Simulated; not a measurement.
# Dy3Re: what a guessed cell relaxes into, part 2 of 3

The task: take a trial cell of Dy3Re to zero force and stress.

DFT PBE, scalar-relativistic, plane waves, PAW; 4f electrons in the core of a trivalent norm-conserving potential.

### Step 3. Rough relaxation on the coarse mesh

The input, input.yaml:

```yaml
crystal:
  lattice:
    - [0.0, 3.97426745, 3.97426745]
    - [3.97426745, 0.0, 3.97426745]
    - [3.97426745, 3.97426745, 0.0]
  atoms:
    - { symbol: Dy, position: [0.25, 0.25, 0.25] }
    - { symbol: Dy, position: [0.75, 0.75, 0.75] }
    - { symbol: Dy, position: [0.5, 0.5, 0.5] }
    - { symbol: Re, position: [0.0, 0.0, 0.0] }
basis:
  ecutwfc: 630
kpoints:
  mp_grid: { grid: [4, 4, 4] }
hamiltonian:
  xc: pbe
  pseudopotentials:
    kind: paw
    paw: { Dy: "pseudopotentials/pbe/nc/lanthanide_3plus/Dy.nc.paw" }
scf:
  occupations: { method: gaussian, width: 0.1 }
  lower_state_search: "off"
output:
  forces: true
  stress: true
  eigenvalues: true
relax:
  adjacent_minimum: "off"
  f_tol: 0.04
  max_steps: 70
  cell: { stress_tol: 0.4 }
```

Launch:

```bash
dft run input.yaml --threads 1 --pin off --max-ram 2560MiB --backend cpu --events-out ev --progress --plain --runs-dir out
```

The program printed:

```text
Warning: RAYON_NUM_THREADS=1 ignored (pool sized by the plan → 1); use --threads N
Dy: read from a norm-conserving record beside PAW files; such a site has no one-centre terms, and under a hybrid no exact exchange with its core (scaled_semilocal), whatever hamiltonian.pseudopotentials.frozen_core_exchange says
Engine: dft, aarch64-unknown-linux-gnu
Pseudopotentials: kind: paw
Pseudopotential: Dy, nc, valence charge 11, recommended cutoff 625.861884 eV (normal), <dir>
Pseudopotential: Re, paw, valence charge 15, recommended cutoff 420 eV (normal), Re.paw
Functional definition: PBE
  parameter kappa = 0.804
  parameter beta = 0.06672455060314922
  exchange = pbe_x(kappa = kappa, mu = beta*pi^2/3)
  correlation = pbe_c(beta = beta)
Crystal: 4 atoms, lattice volume = 125.546 Å³
Basis set: ecut = 630 eV, 4573 PW (Γ), exchange–correlation on 96×96×96 points (8 copies of the dense FFT grid, shifted against one another)
Bands: 29, of which v1, the nominal top of the filled ones, is band 24 counted from 1 (23 counted from 0)
Symmetry: 48 space group operations
Space group: Fm-3m (ITA 225), of the structure as read, at distance tolerance 5.0e-5 Å
k-points: 8 of 64
Non-local potential: Dy, projectors of the file, l = 0: 2, l = 1: 2, l = 2: 2, l = 3: 1
Non-local potential: Re, projectors of the file, l = 0: 3, l = 1: 2, l = 2: 2, l = 3: 1
PAW form: soft (Blöchl's): semilocal exchange-correlation on the pseudo side does not see the compensation charge
PAW one-centre angular grid: Re, 590 points (default); XC on 64 Gauss nodes
Initial density: superposition of atomic densities (chi_scale 0.1, normalization cell, long waves kept (reshape's long-wave potential 0.00 eV rms))
Initial wavefunctions: pseudopotential atomic-orbital guess
Functional: x = pbe(κ = 0.804, μ = 0.2195149727645171), c = pbe(β = 0.06672455060314922)
SCF iter   1: F=—  HF=-14411.318944 eV  |F-HF|=—  |Δ(HF+E_count)|=         —  Δρ=9.76e-2  dr2=3.63e1  ethr=3.10e-3  ⟨swp⟩=7.1  Hψ=1048  notcnv=0
preconditioner: auto → Kerker (q_TF=auto, 2.324 Å⁻¹)  [metal: Δε(μ)=0.007 eV  Ē_g=2.193 eV  σ=0.100 eV  W_gap=0.04  n_scr=26 (ndim 8)  ℏωp=13.3 eV  f_vac=0.000  D(μ)=17.47/eV (n_scr^D=282)]
SCF iter   2: F=—  HF=-14409.162409 eV  |F-HF|=—  |Δ(HF+E_count)|=    2.16e0  Δρ=3.23e-2  dr2=2.38e0  ethr=3.10e-3  ⟨swp⟩=4.8  Hψ=570  notcnv=0  defer=1
SCF iter   3: F=—  HF=-14408.888357 eV  |F-HF|=—  |Δ(HF+E_count)|=   2.74e-1  Δρ=1.24e-2  dr2=2.86e-1  ethr=3.10e-3  ⟨swp⟩=3.1  Hψ=418  notcnv=0  defer=1
SCF iter   4: F=—  HF=-14408.856597 eV  |F-HF|=—  |Δ(HF+E_count)|=   3.18e-2  Δρ=3.42e-3  dr2=2.19e-2  ethr=5.96e-4  ⟨swp⟩=3.9  Hψ=525  notcnv=0  defer=1
SCF iter   5: F=—  HF=-14408.855450 eV  |F-HF|=—  |Δ(HF+E_count)|=   1.15e-3  Δρ=2.14e-3  dr2=1.09e-2  ethr=4.57e-5  ⟨swp⟩=2.9  Hψ=524  notcnv=0  defer=1
SCF iter   6: F=—  HF=-14408.854376 eV  |F-HF|=—  |Δ(HF+E_count)|=   1.07e-3  Δρ=8.72e-4  dr2=1.83e-3  ethr=2.27e-5  ⟨swp⟩=2.1  Hψ=285  notcnv=0  defer=1
SCF iter   7: F=—  HF=-14408.854170 eV  |F-HF|=—  |Δ(HF+E_count)|=   2.06e-4  Δρ=1.85e-4  dr2=6.91e-5  ethr=3.81e-6  ⟨swp⟩=2.6  Hψ=357  notcnv=0  defer=1
SCF iter   8: F=—  HF=-14408.854032 eV  |F-HF|=—  |Δ(HF+E_count)|=   1.38e-4  Δρ=2.96e-5  dr2=1.98e-6  ethr=1.44e-7  ⟨swp⟩=3.0  Hψ=429  notcnv=0  defer=1
SCF iter   9: F=-14408.854032 eV  HF=-14408.854032 eV  |F-HF|=3.14e-8  |Δ(HF+E_count)|=   1.47e-7  Δρ=6.19e-6  dr2=4.74e-8  ethr=2.08e-10  ⟨swp⟩=13.0  Hψ=1746  notcnv=0
SCF 1 converged in 9 iterations: F = -14408.854032 eV  dr2 = 4.74e-8
relax step   1: F+E_penalty+E_count = -14408.85403163 eV  Δ(F+E_penalty+E_count) = +0.000e0 eV  max|allowed force component| = 4.626e-18 eV/Å  Δτ_max = 0.0000 Å  P = -12.518 GPa  Ω = 125.546 Å³  (9 SCF iters, dr2 threshold 1.00e-7 eV, accepted)
Crystal: 4 atoms, lattice volume = 108.065 Å³
Basis set: ecut = 630 eV, 3839 PW (Γ), exchange–correlation on 96×96×96 points (8 copies of the dense FFT grid, shifted against one another)
Initial density: handed on by an earlier stage of this run
Initial wavefunctions: those handed on with the density
iter 1 solved again at ethr=2.13e-3 eV; its pass at ethr=3.10e-3 eV (dr2=1.02e0 eV) is discarded
SCF iter   1: F=—  HF=-14410.072496 eV  |F-HF|=—  |Δ(HF+E_count)|=         —  Δρ=1.80e-2  dr2=9.99e-1  ethr=2.13e-3  ⟨swp⟩=1.1  Hψ=1842  notcnv=0
preconditioner: auto → Kerker (q_TF=auto, 2.383 Å⁻¹)  [metal: Δε(μ)=0.090 eV  Ē_g=2.468 eV  σ=0.100 eV  W_gap=0.46  n_scr=26 (ndim 8)  ℏωp=14.3 eV  f_vac=0.000  D(μ)=6.54/eV (n_scr^D=58)]
SCF iter   2: F=—  HF=-14409.990831 eV  |F-HF|=—  |Δ(HF+E_count)|=   8.17e-2  Δρ=5.51e-3  dr2=7.45e-2  ethr=2.08e-3  ⟨swp⟩=2.5  Hψ=310  notcnv=0
SCF iter   3: F=—  HF=-14409.990851 eV  |F-HF|=—  |Δ(HF+E_count)|=   1.92e-5  Δρ=1.69e-3  dr2=7.84e-3  ethr=1.55e-4  ⟨swp⟩=2.5  Hψ=384  notcnv=0
SCF iter   4: F=—  HF=-14409.991116 eV  |F-HF|=—  |Δ(HF+E_count)|=   2.66e-4  Δρ=1.19e-3  dr2=3.92e-3  ethr=1.63e-5  ⟨swp⟩=3.0  Hψ=337  notcnv=0
SCF iter   5: F=—  HF=-14409.990885 eV  |F-HF|=—  |Δ(HF+E_count)|=   2.31e-4  Δρ=6.07e-4  dr2=1.04e-3  ethr=8.16e-6  ⟨swp⟩=1.5  Hψ=261  notcnv=0
SCF iter   6: F=—  HF=-14409.990837 eV  |F-HF|=—  |Δ(HF+E_count)|=   4.79e-5  Δρ=7.14e-5  dr2=1.39e-5  ethr=2.16e-6  ⟨swp⟩=2.4  Hψ=284  notcnv=0
SCF iter   7: F=—  HF=-14409.990722 eV  |F-HF|=—  |Δ(HF+E_count)|=   1.15e-4  Δρ=3.77e-5  dr2=2.88e-6  ethr=2.89e-8  ⟨swp⟩=3.1  Hψ=485  notcnv=0
SCF iter   8: F=—  HF=-14409.990722 eV  |F-HF|=—  |Δ(HF+E_count)|=   5.08e-8  Δρ=3.32e-5  dr2=3.48e-6  ethr=6.00e-9  ⟨swp⟩=2.2  Hψ=318  notcnv=0
SCF iter   9: F=-14409.990721 eV  HF=-14409.990722 eV  |F-HF|=3.24e-7  |Δ(HF+E_count)|=   2.37e-7  Δρ=1.10e-5  dr2=3.58e-7  ethr=8.33e-10  ⟨swp⟩=10.0  Hψ=1302  notcnv=0
SCF 2 converged in 9 iterations: F = -14409.990721 eV  dr2 = 3.58e-7
relax step   2: F+E_penalty+E_count = -14409.99072119 eV  Δ(F+E_penalty+E_count) = -1.137e0 eV  max|allowed force component| = 4.452e-17 eV/Å  Δτ_max = 0.0000 Å  P = -7.404 GPa  Ω = 108.065 Å³  energy of the carried Pulay correction = +9.288e-3 eV  (9 SCF iters, dr2 threshold 4.00e-7 eV, accepted)
Crystal: 4 atoms, lattice volume = 92.058 Å³
Basis set: ecut = 630 eV, 3287 PW (Γ), exchange–correlation on 96×96×96 points (8 copies of the dense FFT grid, shifted against one another)
iter 1 solved again at ethr=1.60e-3 eV; its pass at ethr=3.10e-3 eV (dr2=7.70e-1 eV) is discarded
SCF iter   1: F=—  HF=-14410.340721 eV  |F-HF|=—  |Δ(HF+E_count)|=         —  Δρ=1.75e-2  dr2=7.56e-1  ethr=1.60e-3  ⟨swp⟩=1.2  Hψ=1754  notcnv=0
preconditioner: auto → Kerker (q_TF=auto, 2.448 Å⁻¹)  [metal: Δε(μ)=0.077 eV  Ē_g=2.821 eV  σ=0.100 eV  W_gap=0.41  n_scr=14 (ndim 8)  ℏωp=15.5 eV  f_vac=0.000  D(μ)=8.53/eV (n_scr^D=112)]
SCF iter   2: F=—  HF=-14410.277388 eV  |F-HF|=—  |Δ(HF+E_count)|=   6.33e-2  Δρ=5.87e-3  dr2=6.37e-2  ethr=1.58e-3  ⟨swp⟩=2.8  Hψ=320  notcnv=0
preconditioner: auto → none  [insulator: Δε(μ)=0.238 eV  Ē_g=2.865 eV  σ=0.100 eV  W_gap=0.53  n_scr=14 (ndim 8)  ℏωp=15.5 eV  f_vac=0.000  D(μ)=7.63/eV (n_scr^D=88)  ε∞_Penn≈30.2]
SCF iter   3: F=—  HF=-14410.275038 eV  |F-HF|=—  |Δ(HF+E_count)|=   2.35e-3  Δρ=1.40e-3  dr2=3.89e-3  ethr=1.33e-4  ⟨swp⟩=2.9  Hψ=408  notcnv=0
SCF iter   4: F=—  HF=-14410.274465 eV  |F-HF|=—  |Δ(HF+E_count)|=   5.72e-4  Δρ=7.49e-4  dr2=4.92e-4  ethr=8.10e-6  ⟨swp⟩=3.0  Hψ=454  notcnv=0
SCF iter   5: F=—  HF=-14410.274562 eV  |F-HF|=—  |Δ(HF+E_count)|=   9.62e-5  Δρ=2.07e-4  dr2=3.42e-5  ethr=1.03e-6  ⟨swp⟩=2.6  Hψ=406  notcnv=0
SCF iter   6: F=—  HF=-14410.274429 eV  |F-HF|=—  |Δ(HF+E_count)|=   1.32e-4  Δρ=1.04e-4  dr2=1.50e-5  ethr=7.13e-8  ⟨swp⟩=2.9  Hψ=465  notcnv=0
SCF iter   7: F=—  HF=-14410.274427 eV  |F-HF|=—  |Δ(HF+E_count)|=   2.37e-6  Δρ=2.48e-5  dr2=6.85e-7  ethr=3.12e-8  ⟨swp⟩=3.0  Hψ=463  notcnv=0
SCF iter   8: F=-14410.274427 eV  HF=-14410.274427 eV  |F-HF|=2.19e-8  |Δ(HF+E_count)|=   1.26e-7  Δρ=5.64e-6  dr2=2.59e-8  ethr=8.33e-10  ⟨swp⟩=11.6  Hψ=1300  notcnv=0
SCF 3 converged in 8 iterations: F = -14410.274427 eV  dr2 = 2.59e-8
relax step   3: F+E_penalty+E_count = -14410.27442681 eV  Δ(F+E_penalty+E_count) = -2.837e-1 eV  max|allowed force component| = 5.089e-17 eV/Å  Δτ_max = 0.0000 Å  P = +3.299 GPa  Ω = 92.058 Å³  energy of the carried Pulay correction = +1.911e-2 eV  (8 SCF iters, dr2 threshold 4.00e-7 eV, accepted)
Crystal: 4 atoms, lattice volume = 96.460 Å³
Basis set: ecut = 630 eV, 3479 PW (Γ), exchange–correlation on 96×96×96 points (8 copies of the dense FFT grid, shifted against one another)
iter 1 solved again at ethr=1.37e-4 eV; its pass at ethr=3.10e-3 eV (dr2=6.59e-2 eV) is discarded
SCF iter   1: F=—  HF=-14410.314235 eV  |F-HF|=—  |Δ(HF+E_count)|=         —  Δρ=5.03e-3  dr2=6.51e-2  ethr=1.37e-4  ⟨swp⟩=2.0  Hψ=1619  notcnv=0
preconditioner: auto → none  [insulator: Δε(μ)=0.147 eV  Ē_g=2.780 eV  σ=0.100 eV  W_gap=0.53  n_scr=14 (ndim 8)  ℏωp=15.1 eV  f_vac=0.000  D(μ)=6.97/eV (n_scr^D=64)  ε∞_Penn≈30.6]
SCF iter   2: F=—  HF=-14410.308408 eV  |F-HF|=—  |Δ(HF+E_count)|=   5.83e-3  Δρ=1.11e-3  dr2=2.78e-3  ethr=1.36e-4  ⟨swp⟩=2.0  Hψ=278  notcnv=0
SCF iter   3: F=—  HF=-14410.308280 eV  |F-HF|=—  |Δ(HF+E_count)|=   1.28e-4  Δρ=5.38e-4  dr2=2.47e-4  ethr=5.78e-6  ⟨swp⟩=3.2  Hψ=420  notcnv=0
SCF iter   4: F=—  HF=-14410.308159 eV  |F-HF|=—  |Δ(HF+E_count)|=   1.21e-4  Δρ=2.16e-4  dr2=3.05e-5  ethr=5.16e-7  ⟨swp⟩=3.4  Hψ=490  notcnv=0
SCF iter   5: F=—  HF=-14410.308164 eV  |F-HF|=—  |Δ(HF+E_count)|=   5.48e-6  Δρ=5.33e-5  dr2=3.26e-6  ethr=6.36e-8  ⟨swp⟩=2.6  Hψ=403  notcnv=0
SCF iter   6: F=-14410.308164 eV  HF=-14410.308165 eV  |F-HF|=2.72e-7  |Δ(HF+E_count)|=   2.75e-7  Δρ=1.40e-5  dr2=3.81e-7  ethr=8.33e-10  ⟨swp⟩=12.5  Hψ=1476  notcnv=0
SCF 4 converged in 6 iterations: F = -14410.308164 eV  dr2 = 3.81e-7
relax step   4: F+E_penalty+E_count = -14410.30816426 eV  Δ(F+E_penalty+E_count) = -3.374e-2 eV  max|allowed force component| = 5.320e-17 eV/Å  Δτ_max = 0.0000 Å  P = -0.511 GPa  Ω = 96.460 Å³  energy of the carried Pulay correction = +1.627e-2 eV  (6 SCF iters, dr2 threshold 4.00e-7 eV, accepted)
Crystal: 4 atoms, lattice volume = 95.813 Å³
iter 1 solved again at ethr=2.30e-6 eV; its pass at ethr=3.10e-3 eV (dr2=1.11e-3 eV) is discarded
SCF iter   1: F=—  HF=-14410.309862 eV  |F-HF|=—  |Δ(HF+E_count)|=         —  Δρ=7.30e-4  dr2=1.35e-3  ethr=2.30e-6  ⟨swp⟩=3.0  Hψ=1434  notcnv=0
preconditioner: auto → Kerker (q_TF=auto, 2.431 Å⁻¹)  [metal: Δε(μ)=0.022 eV  Ē_g=2.773 eV  σ=0.100 eV  W_gap=0.12  n_scr=14 (ndim 8)  ℏωp=15.2 eV  f_vac=0.000  D(μ)=6.97/eV (n_scr^D=64)]
SCF iter   2: F=—  HF=-14410.309747 eV  |F-HF|=—  |Δ(HF+E_count)|=   1.16e-4  Δρ=1.73e-4  dr2=4.78e-5  ethr=2.30e-6  ⟨swp⟩=2.2  Hψ=312  notcnv=0
SCF iter   3: F=—  HF=-14410.309609 eV  |F-HF|=—  |Δ(HF+E_count)|=   1.38e-4  Δρ=8.56e-5  dr2=1.10e-5  ethr=9.96e-8  ⟨swp⟩=2.1  Hψ=361  notcnv=0
SCF iter   4: F=—  HF=-14410.309610 eV  |F-HF|=—  |Δ(HF+E_count)|=   9.21e-7  Δρ=5.65e-5  dr2=7.52e-6  ethr=2.29e-8  ⟨swp⟩=3.0  Hψ=480  notcnv=0
SCF iter   5: F=—  HF=-14410.309609 eV  |F-HF|=—  |Δ(HF+E_count)|=   6.29e-7  Δρ=2.75e-5  dr2=1.84e-6  ethr=1.57e-8  ⟨swp⟩=1.8  Hψ=273  notcnv=0
SCF iter   6: F=-14410.309609 eV  HF=-14410.309609 eV  |F-HF|=1.03e-7  |Δ(HF+E_count)|=   1.86e-7  Δρ=6.70e-6  dr2=1.13e-7  ethr=8.33e-10  ⟨swp⟩=7.6  Hψ=1362  notcnv=0
SCF 5 converged in 6 iterations: F = -14410.309609 eV  dr2 = 1.13e-7
relax step   5: F+E_penalty+E_count = -14410.30960868 eV  Δ(F+E_penalty+E_count) = -1.444e-3 eV  max|allowed force component| = 7.748e-17 eV/Å  Δτ_max = 0.0000 Å  P = +0.002 GPa  Ω = 95.813 Å³  energy of the carried Pulay correction = +1.668e-2 eV  (6 SCF iters, dr2 threshold 4.00e-7 eV, accepted)
Basis set: ecut = 630 eV, 3479 PW (Γ), exchange–correlation on 90×90×90 points (8 copies of the dense FFT grid, shifted against one another)
Initial wavefunctions: pseudopotential atomic-orbital guess (no wavefunctions were taken with the density)
iter 1 solved again at ethr=1.24e-7 eV; its pass at ethr=3.10e-3 eV (dr2=5.96e-5 eV) is discarded
SCF iter   1: F=—  HF=-14410.305533 eV  |F-HF|=—  |Δ(HF+E_count)|=         —  Δρ=2.30e-4  dr2=3.95e-6  ethr=1.24e-7  ⟨swp⟩=6.4  Hψ=2189  notcnv=0
preconditioner: auto → Kerker (q_TF=auto, 2.431 Å⁻¹)  [metal: Δε(μ)=0.018 eV  Ē_g=2.775 eV  σ=0.100 eV  W_gap=0.10  n_scr=14 (ndim 8)  ℏωp=15.2 eV  f_vac=0.000  D(μ)=6.97/eV (n_scr^D=64)]
SCF iter   2: F=—  HF=-14410.305648 eV  |F-HF|=—  |Δ(HF+E_count)|=   1.15e-4  Δρ=1.19e-4  dr2=9.90e-7  ethr=8.22e-9  ⟨swp⟩=2.8  Hψ=424  notcnv=0
SCF iter   3: F=—  HF=-14410.305651 eV  |F-HF|=—  |Δ(HF+E_count)|=   3.29e-6  Δρ=4.19e-6  dr2=1.01e-8  ethr=2.06e-9  ⟨swp⟩=3.0  Hψ=542  notcnv=0
SCF iter   4: F=—  HF=-14410.305651 eV  |F-HF|=—  |Δ(HF+E_count)|=  6.37e-10  Δρ=1.58e-6  dr2=6.19e-9  ethr=2.10e-11  ⟨swp⟩=3.6  Hψ=535  notcnv=0
iter 5 did not close the SCF: its close was put off for the readings that it lacked (scf_convergence_deferred on its scf_iter line)
SCF iter   5: F=-14410.305651 eV  HF=-14410.305651 eV  |F-HF|=3.78e-10  |Δ(HF+E_count)|=  4.98e-10  Δρ=5.26e-7  dr2=4.55e-10  ethr=1.29e-11  ⟨swp⟩=2.0  Hψ=308  notcnv=0
SCF iter   6: F=-14410.305651 eV  HF=-14410.305651 eV  |F-HF|=1.82e-11  |Δ(HF+E_count)|=  1.82e-11  Δρ=1.30e-7  dr2=3.35e-11  ethr=1.00e-12  ⟨swp⟩=6.8  Hψ=1203  notcnv=0
SCF 6 converged in 6 iterations: F = -14410.305651 eV  dr2 = 3.35e-11
relax step   6: F+E_penalty+E_count = -14410.30565142 eV  Δ(F+E_penalty+E_count) = +3.957e-3 eV  max|allowed force component| = 5.898e-17 eV/Å  Δτ_max = 0.0000 Å  P = -0.098 GPa  Ω = 95.813 Å³  stress off target by 9.80e-2 GPa  SCF on the basis re-selected at this cell (its energy is not comparable with the rows above)  (6 SCF iters)
basis re-selected at this cell: Δ(F+E_penalty+E_count) = +3.957e-3 eV, ΔP = -0.100 GPa vs the last step (what re-selecting the basis moved, of the pressure what is left beyond the Pulay correction that the steps carried, after the strain that the cell walked since its last selection, with what the two solves' SCF thresholds leave and, on support functions, any second-order correction that the steps lacked; it is no measure of the basis error at this ecutwfc). The dense FFT grid was sized anew with the basis: this SCF ran on 45×45×45 points, the steps before it on 48×48×48, so part of this shift can come from that change (see relax.cell in the input reference). This SCF's stress stands 9.80e-2 GPa from its target on what of the cell is left free (relax.cell.stress_tol is 4.00e-1 GPa) and its largest allowed force component is 5.90e-17 eV/Å (relax.f_tol is 4.00e-2 eV/Å): within both
SCF converged after 6 iterations
Free energy (F): -14410.305651 eV
Harris-Foulkes:  -14410.305651 eV  (|F-HF|=1.82e-11)
Internal energy: -14410.270805 eV  (E = F + TS)
E sigma→0 (E₀):  -14410.288228 eV
Entropy (-TS):   -0.034847 eV (-8.712 meV/atom)
Fermi energy:    13.924902 eV
--- Per-component energies (eV) ---
  E_band       = -460.810720
  E_kinetic    = 1405.998169
  E_local      = -2628.799231  (includes V_loc(G=0)·N_el)
  E_nonlocal   = 124.214898
  E_hartree    = 843.923630
  E_xc         = -1296.737148
  E_vxc        = -906.306546  (∫ρ·V_xc dr)
  E_paw        = -8659.523456  (= ΣΔE_a)
  E_vpaw       = -143.765106  (= ΣTr[D̂ρ^β])
  E_aug_tail   = -0.000013  (compensation charges beyond the density's cutoff)
  E_ewald      = -4199.347655
  E_smearing   = -0.034847  (= −TS)
  E_closure    = -0.000000  (closes the sum)
  Σ components = -14410.305651   (vs F -14410.305651, Δ=0.00e0)
--- Forces (eV/Å), atoms counted from 1 ---
  atom   1  Dy     0.00000000     0.00000000     0.00000000
  atom   2  Dy     0.00000000    -0.00000000    -0.00000000
  atom   3  Dy     0.00000000    -0.00000000    -0.00000000
  atom   4  Re    -0.00000000     0.00000000     0.00000000
  max |Σ_I F_I| component: 4.63e-17 eV/Å
--- Stress (GPa, compression-positive) ---
       -0.097961       0.000000      -0.000000
        0.000000      -0.097961      -0.000000
       -0.000000      -0.000000      -0.097961
  P = ⅓ Tr σ = -0.0980 GPa (-0.980 kbar)
--- Band table (eV; the first three rows and the last of 8) ---
  k-point 0: bands = ["-65.2034", "-33.7447", "-32.9248", "-32.8983", "-27.0599", "-27.0599", "-27.0599", "-9.7367", "-9.7367", "-9.7367", "-8.9512", "-8.9512", "-8.9512", "-8.5530", "-8.5530", "-8.5530", "7.8948", "11.1746", "11.1746", "13.0242", "13.0242", "13.0242", "13.5938", "13.5938", "13.5938", "15.2318", "15.2318", "15.2318", "16.3289"]
  k-point 1: bands = ["-65.2034", "-33.7390", "-32.9252", "-32.9047", "-27.0600", "-27.0600", "-27.0592", "-9.7766", "-9.7766", "-9.7593", "-8.8872", "-8.8872", "-8.8043", "-8.6874", "-8.5742", "-8.5742", "8.7195", "11.7008", "11.7008", "12.3198", "12.8257", "12.9173", "12.9173", "13.5630", "13.5630", "14.7740", "14.7740", "15.5034", "16.5918"]
  k-point 2: bands = ["-65.2034", "-33.7333", "-32.9203", "-32.9165", "-27.0601", "-27.0601", "-27.0585", "-9.8122", "-9.8122", "-9.7556", "-8.8249", "-8.8207", "-8.8207", "-8.6784", "-8.6022", "-8.6022", "10.3304", "11.0590", "12.6122", "12.6990", "12.6990", "12.9866", "12.9866", "13.0453", "13.0453", "13.7502", "14.1093", "14.1093", "17.0756"]
  k-point 7: bands = ["-65.2034", "-33.7294", "-32.9207", "-32.9207", "-27.0603", "-27.0591", "-27.0591", "-9.9142", "-9.7639", "-9.7639", "-8.9879", "-8.6689", "-8.6554", "-8.6554", "-8.6525", "-8.6500", "10.5045", "11.4160", "11.4160", "11.4597", "13.1215", "13.1505", "13.5955", "13.5955", "13.9218", "14.5105", "14.6171", "14.6171", "15.8314"]
--- Relaxed structure (5 steps of the walk, 5 accepted, 1 SCFs on fresh bases) ---
  F+E_penalty+E_count = -14410.30565142 eV   max|allowed force component| = 5.898e-17 eV/Å   (the final SCF, on the basis selected at the relaxed cell)
  cell:  # Å, volume = 95.8131 Å³
    - [2.6750714461021117e-34, 3.6318811522209966, 3.6318811522209966]
    - [3.6318811522209966, -3.5110309202490447e-34, 3.6318811522209966]
    - [3.6318811522209966, 3.6318811522209966, 1.1082434171547907e-33]
  atoms:
    - { symbol: Dy, position: [0.25, 0.25, 0.25] }
    - { symbol: Dy, position: [0.75, 0.75, 0.75] }
    - { symbol: Dy, position: [0.5, 0.5, 0.5] }
    - { symbol: Re, position: [-6.25941646554305e-35, 2.2715624270115943e-36, 3.7859373783526527e-35] }
```

Run time: 23 s. Hardware: 1 thread of Arm Neoverse V1, shared host; peak memory 0.42 GiB.

Relaxation path:

| step | energy from step 1 (eV/cell) | largest force component (eV/Å) | pressure (GPa) | volume (Å³) |
| --- | --- | --- | --- | --- |
| 1 | 0.0000 | 0.0000 | -12.52 | 125.55 |
| 2 | -1.1367 | 0.0000 | -7.40 | 108.07 |
| 3 | -1.4204 | 0.0000 | 3.30 | 92.06 |
| 4 | -1.4541 | 0.0000 | -0.51 | 96.46 |
| 5 | -1.4556 | 0.0000 | 0.00 | 95.81 |
| 6 | -1.4516 | 0.0000 | -0.10 | 95.81 |

Step 1 is the start. Step 6 repeats the geometry before it on a plane-wave basis chosen anew for that cell, so its energy need not be comparable with the rows above.

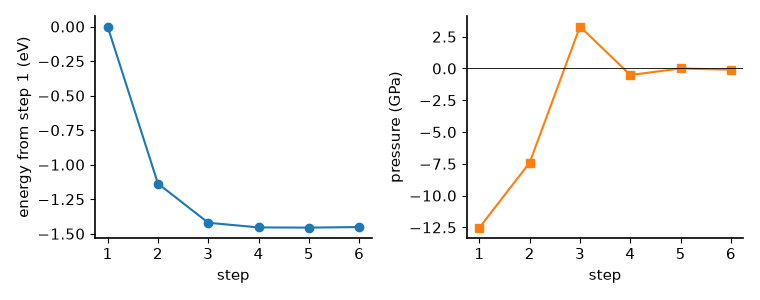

Energy and pressure along the relaxation.

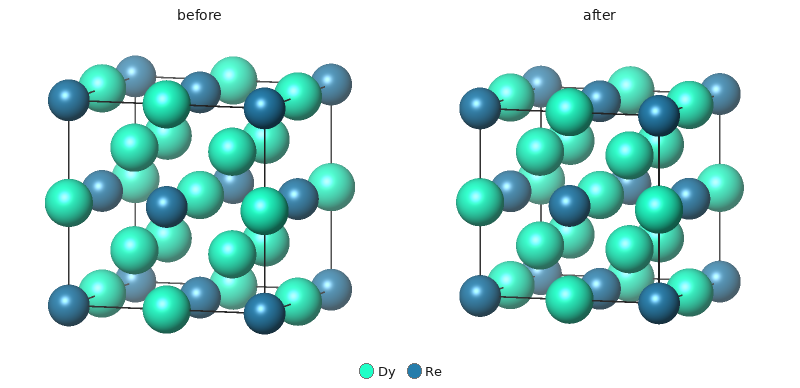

The structure before (left) and after (right) the relaxation, drawn at the same scale.

Lengths and angles in the start's conventional setting:

|  | before | after | change |
| --- | --- | --- | --- |
| a (Å) | 7.949 | 7.264 | -8.6 % |
| b (Å) | 7.949 | 7.264 | -8.6 % |
| c (Å) | 7.949 | 7.264 | -8.6 % |
| volume (Å³/atom) | 31.39 | 23.95 | -23.7 % |
| shortest distance (Å) | 3.442 | 3.145 | -8.6 % |
| space group (0.01 Å) | Fm-3m | Fm-3m | same |

The run keeps the 48 symmetry operations of the start, so it could not have lowered the symmetry.

[end of part 2 of 3]
